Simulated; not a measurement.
# AlN₂+ (quintet): one geometry, many settings

What do other methods and options give for AlN₂+ (quintet) at this geometry, and how long do they take?

The runs use an electronic-structure code, Gaussian basis; the settings change from run to run.

32 further runs of the same task are left out: 14 for a known fault of the program, 7 that didn't finish, 11 set aside as unsound or not needed. Runs told in other sessions of the task aren't counted.

**1. The system**

The geometry is a PBE0/def2-TZVP stationary point (not a proven minimum) of the parent state, kept for this charge and spin.

3 atoms, charge 1, spin multiplicity 5.

Atoms are counted from 1 here; the program's logs count them from 0.

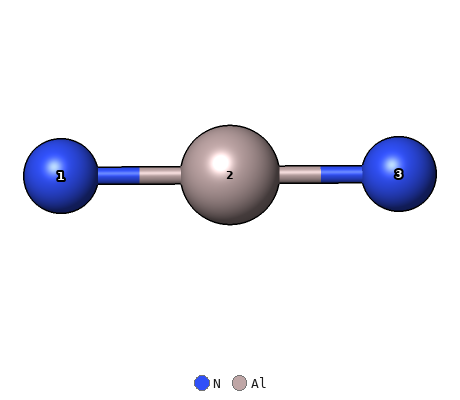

The geometry (nitrogen blue, aluminium light grey); atoms are numbered from 1 in the order of the file.

**2. BCCD on UHF/def2-SVP**

in.yaml

```yaml
crystal:
  periodic: [false, false, false]
  atoms:
    - {symbol: N, position_ang: [0.000000, 0.000000, 1.795300]}
    - {symbol: Al, position_ang: [0.000000, 0.000000, 0.000000]}
    - {symbol: N, position_ang: [0.000000, 0.000000, -1.795300]}
basis:
  gaussian: {orbitals: def2-SVP}
total_charge: 1
magnetization: {spin_polarized: true, initial_magnetization: 4}
correlation: {method: bccd, electrons: outside_noble_gas}
scf: {lower_state_search: full}
```

The run is started by

```console
$ dft run in.yaml --threads 1 --pin off --events-out ev --progress --plain --max-ram 2393MiB
```

The program printed, shortened:

```text
Functional definition: HF
  name "HF"
  cite "Fock, Z. Phys. 61, 126 (1930) doi:10.1007/BF01340294"
  parent pbe
[...]
438 factors; integrals over basis functions are off by at most 6.5e-4 eV
[...]
mean field -9529.91446399 eV, -350.2178969437 hartree, gradient 2.9e-6 eV, S^2 6.020453; 15 other end points of the search recorded, 0 dependent functions left out
determinant -9529.91446399 eV, -350.2178969437 hartree, with singles and doubles -9536.97891003 eV, -350.4775105473 hartree
determinant -9528.22928166 eV, -350.1559676354 hartree, with singles and doubles -9535.71970806 eV, -350.4312357282 hartree
determinant -9527.11435254 eV, -350.1149947459 hartree, with singles and doubles -9534.18399046 eV, -350.3747991472 hartree
7 core orbitals not correlated: weight in the atoms' cores, before any rotation towards them, 1.000 or more for the frozen orbitals, at most 0.000 for the correlated occupied ones
reference -9529.91446399 eV, -350.2178969437 hartree; 8, 4 occupied and 31, 35 virtual orbitals, 438 factors
second order -6.07443229 eV of doubles, -0.00000000 eV of singles
cycle   1  -7.04668456 eV  change    1.8e-2 eV  update   9.9e-3
[...]
cycle   9  -7.04783341 eV  change    8.1e-6 eV  update   1.0e-5
Total energy: -9536.96229740 eV, -350.4769000443 hartree
```

It took 2.7 s on 1 thread of Intel Xeon 6975P-C, shared host.

From the report: ⟨S²⟩ of the determinant 6.020 (pure quintet: 6.00); correlation -7.0478 eV; largest double amplitude 0.05.

**3. BCCD(T) on UHF/cc-pVDZ**

in.yaml, as its differences from that of step 2:

```diff
@@ -7,6 +7,6 @@
 basis:
-  gaussian: {orbitals: def2-SVP}
+  gaussian: {orbitals: cc-pVDZ}
 total_charge: 1
 magnetization: {spin_polarized: true, initial_magnetization: 4}
-correlation: {method: bccd, electrons: outside_noble_gas}
-scf: {lower_state_search: full}
+correlation: {method: bccd_t, electrons: valence, diis_vectors: 1}
+accuracy: high
```

The command is unchanged.

The program printed, shortened:

```text
Functional definition: HF
  name "HF"
  cite "Fock, Z. Phys. 61, 126 (1930) doi:10.1007/BF01340294"
  parent pbe
[...]
922 factors; integrals over basis functions are off by at most 5.0e-9 eV
[...]
mean field -9534.81191058 eV, -350.3978747863 hartree, gradient 1.9e-8 eV, S^2 6.020549; 8 other end points of the search recorded, 0 dependent functions left out
determinant -9534.81191058 eV, -350.3978747863 hartree, with singles and doubles -9541.97926759 eV, -350.6612702980 hartree
determinant -9533.17112337 eV, -350.3375769684 hartree, with singles and doubles -9540.68073457 eV, -350.6135500898 hartree
determinant -9531.75779724 eV, -350.2856381913 hartree, with singles and doubles -9538.92250436 eV, -350.5489363212 hartree
7 core orbitals not correlated: weight in the atoms' cores, before any rotation towards them, 1.000 or more for the frozen orbitals, at most 0.000 for the correlated occupied ones
reference -9534.81191058 eV, -350.3978747863 hartree; 8, 4 occupied and 31, 35 virtual orbitals, 922 factors
second order -6.13431142 eV of doubles, -0.00000000 eV of singles
cycle   1  -7.14973077 eV  change    1.8e-2 eV  update   1.1e-2
[...]
cycle  44  -7.15075256 eV  change   2.0e-10 eV  update  7.1e-10
perturbative correction -0.20787755 eV, -0.0076393591 hartree
Total energy: -9542.17054069 eV, -350.6682994549 hartree
```

It took 4.9 s on 1 thread of Intel Xeon 6975P-C, shared host.

From the report: ⟨S²⟩ of the determinant 6.021 (pure quintet: 6.00); correlation -7.3586 eV; largest double amplitude 0.06.

**4. CCSDT(Q)/B/STO-3G**

in.yaml

```yaml
crystal:
  periodic: [false, false, false]
  atoms:
    - {symbol: N, position_ang: [0.000000, 0.000000, 1.795300]}
    - {symbol: Al, position_ang: [0.000000, 0.000000, 0.000000]}
    - {symbol: N, position_ang: [0.000000, 0.000000, -1.795300]}
basis:
  gaussian: {orbitals: STO-3G}
total_charge: 1
magnetization: {spin_polarized: false, initial_magnetization: 4}
hamiltonian: {xc: {name: r2SCAN}}
correlation: {method: ccsdt_q_b, electrons: all}
accuracy: high
scf: {lower_state_search: off}
```

Same command.

The program printed, shortened:

```text
Functional definition: r2SCAN
  name "r2SCAN"
  cite "Furness, Kaplan, Ning, Perdew & Sun, J. Phys. Chem. Lett. 11, 8208 (2020) doi:10.1021/acs.jpclett.0c02405"
  cite "Furness, Kaplan, Ning, Perdew & Sun, J. Phys. Chem. Lett. 11, 9248 (2020) doi:10.1021/acs.jpclett.0c03077"
  parent r2scan
[...]
325 factors; integrals over basis functions are off by at most 1.6e-8 eV
[...]
mean field -9444.67230901 eV, -347.0853055271 hartree, gradient 2.8e-10 eV, S^2 6.000000; 0 other end points of the search recorded, 0 dependent functions left out
reference -9421.41750290 eV, -346.2307071654 hartree; 15, 11 occupied and 4, 8 virtual orbitals, 325 factors
second order -1.97296455 eV of doubles, -0.49215679 eV of singles
cycle   1  -2.44692888 eV  change    2.9e-3 eV  update   9.1e-2
[...]
cycle  33  -2.95877140 eV  change   -2.4e-9 eV  update   1.6e-9
perturbative correction -0.00955925 eV, -0.0003512960 hartree
Total energy: -9424.38583355 eV, -346.3397913048 hartree
Checks for a lower state left out: stability, starts, cluster_reference, orbital_swaps, neighbouring_geometries, increment
```

Wall time 14 s (1 thread of Intel Xeon 6975P-C, shared host); peak memory 0.69 GiB.

From the report: correlation -2.9683 eV; T1 0.015; largest double amplitude 0.16. The orbitals are Kohn-Sham ones, so correlation energy and T1 don't compare with those on Hartree-Fock orbitals.

**5. CCSD(T)/cc-pVDZ**

in.yaml

```yaml
crystal:
  periodic: [false, false, false]
  atoms:
    - {symbol: N, position_ang: [0.000000, 0.000000, 1.795300]}
    - {symbol: Al, position_ang: [0.000000, 0.000000, 0.000000]}
    - {symbol: N, position_ang: [0.000000, 0.000000, -1.795300]}
basis:
  gaussian: {orbitals: cc-pVDZ}
total_charge: 1
magnetization: {spin_polarized: false, initial_magnetization: 4}
hamiltonian: {xc: {name: PBE0}}
correlation: {method: ccsd_t, electrons: all, diis_vectors: 12}
accuracy: high
```

Same command.

The program printed, shortened:

```text
Functional definition: PBE0
  name "PBE0"
  cite "Adamo & Barone, J. Chem. Phys. 110, 6158 (1999) doi:10.1063/1.478522"
  cite "Perdew, Burke & Ernzerhof, Phys. Rev. Lett. 77, 3865 (1996) doi:10.1103/PhysRevLett.77.3865"
  parent pbe
[...]
922 factors; integrals over basis functions are off by at most 5.0e-9 eV
[...]
mean field -9554.83884602 eV, -351.1338510890 hartree, gradient 7.8e-9 eV, S^2 6.000000; 4 other end points of the search recorded, 0 dependent functions left out
[...]
reference -9534.18744573 eV, -350.3749261261 hartree; 15, 11 occupied and 31, 35 virtual orbitals, 922 factors
second order -6.86797436 eV of doubles, -0.44740417 eV of singles
cycle   1  -7.71655466 eV  change   -4.1e-1 eV  update   7.8e-2
[...]
cycle  24  -8.00185517 eV  change    1.8e-9 eV  update   1.9e-9
perturbative correction -0.22675617 eV, -0.0083331355 hartree
Total energy: -9542.41605707 eV, -350.6773220154 hartree
```

It took 6 s on 1 thread of Intel Xeon 6975P-C, shared host.

From the report: correlation -8.2286 eV; T1 0.013; largest double amplitude 0.06. The orbitals are Kohn-Sham ones, so correlation energy and T1 don't compare with those on Hartree-Fock orbitals.

**6. CCSDTQ on UHF/STO-3G**

in.yaml

```yaml
crystal:
  periodic: [false, false, false]
  atoms:
    - {symbol: N, position_ang: [0.000000, 0.000000, 1.795300]}
    - {symbol: Al, position_ang: [0.000000, 0.000000, 0.000000]}
    - {symbol: N, position_ang: [0.000000, 0.000000, -1.795300]}
basis:
  gaussian: {orbitals: STO-3G}
total_charge: 1
magnetization: {spin_polarized: true, initial_magnetization: 4}
correlation: {method: ccsdtq, electrons: valence}
output: {forces: true}
```

Same command.

The program printed, shortened:

```text
Functional definition: HF
  name "HF"
  cite "Fock, Z. Phys. 61, 126 (1930) doi:10.1007/BF01340294"
  parent pbe
[...]
318 factors; integrals over basis functions are off by at most 2.9e-8 eV
[...]
mean field -9422.11518065 eV, -346.2563463498 hartree, gradient 5.5e-6 eV, S^2 6.028217; 1 other end points of the search recorded, 0 dependent functions left out
determinant -9422.11518065 eV, -346.2563463498 hartree, with singles and doubles -9424.01652804 eV, -346.3262195775 hartree
determinant -9420.24533717 eV, -346.1876308695 hartree, with singles and doubles -9422.75747747 eV, -346.2799503226 hartree
7 core orbitals not correlated: weight in the atoms' cores, before any rotation towards them, 0.999 or more for the frozen orbitals, at most 0.001 for the correlated occupied ones
reference -9422.11518065 eV, -346.2563463498 hartree; 8, 4 occupied and 4, 8 virtual orbitals, 318 factors
second order -1.24123095 eV of doubles, -0.00000000 eV of singles
cycle   1  -1.55160872 eV  change   -3.1e-1 eV  update   8.0e-2
[...]
cycle  24  -2.06975913 eV  change   -9.0e-8 eV  update   4.9e-7
[...]
Total energy: -9424.18493978 eV, -346.3324085948 hartree
Atom 0 at     0.000000     0.000000     1.795300 Å, force    -0.000000    -0.000000     3.478024 eV/Å
Atom 1 at     0.000000     0.000000     0.000000 Å, force     0.000000     0.000000     0.000000 eV/Å
Atom 2 at     0.000000     0.000000    -1.795300 Å, force    -0.000000    -0.000000    -3.478024 eV/Å
Dipole moment:    -0.000000    -0.000000    -0.000000 e Å
```

Wall time 1.9 min (1 thread of Intel Xeon 6975P-C, shared host); peak memory 1.1 GiB.

From the report: ⟨S²⟩ of the determinant 6.028 (pure quintet: 6.00); correlation -2.0698 eV; T1 0.025; largest double amplitude 0.17.

**7. The runs in one table**

Where basis and cores are those of an earlier UCCSDT(Q)/cc-pVDZ run (-9542.2427 eV), and the records show the same count of frozen orbitals and kind of state, the miss against it is given; a blank cell means that this couldn't be shown.

```tsv
level	correlated	functions	energy (eV)	from UCCSDT(Q) (meV)	time
BCCD on UHF/def2-SVP	outside noble gas	46	-9536.9623		2.7 s
BCCD(T) on UHF/cc-pVDZ	valence	46	-9542.1705	72.2	4.9 s
CCSDT(Q)/B/STO-3G (on r2SCAN orbitals)	all	19	-9424.3858		14 s
CCSD(T)/cc-pVDZ (on PBE0 orbitals)	all	46	-9542.4161		6 s
CCSDTQ on UHF/STO-3G	valence	19	-9424.1849		1.9 min
```

**8. What came out**

| quantity | value |
| --- | --- |
| runs | 5 |
| quickest | BCCD on UHF/def2-SVP, 2.7 s |
| slowest | CCSDTQ on UHF/STO-3G, 1.9 min |

What this shows: Total energies in different bases, with other cores or another treatment of relativity can't be set against each other. CCSDTQ on UHF/STO-3G took 42 times as long as BCCD on UHF/def2-SVP; the jobs differ in more than the method.
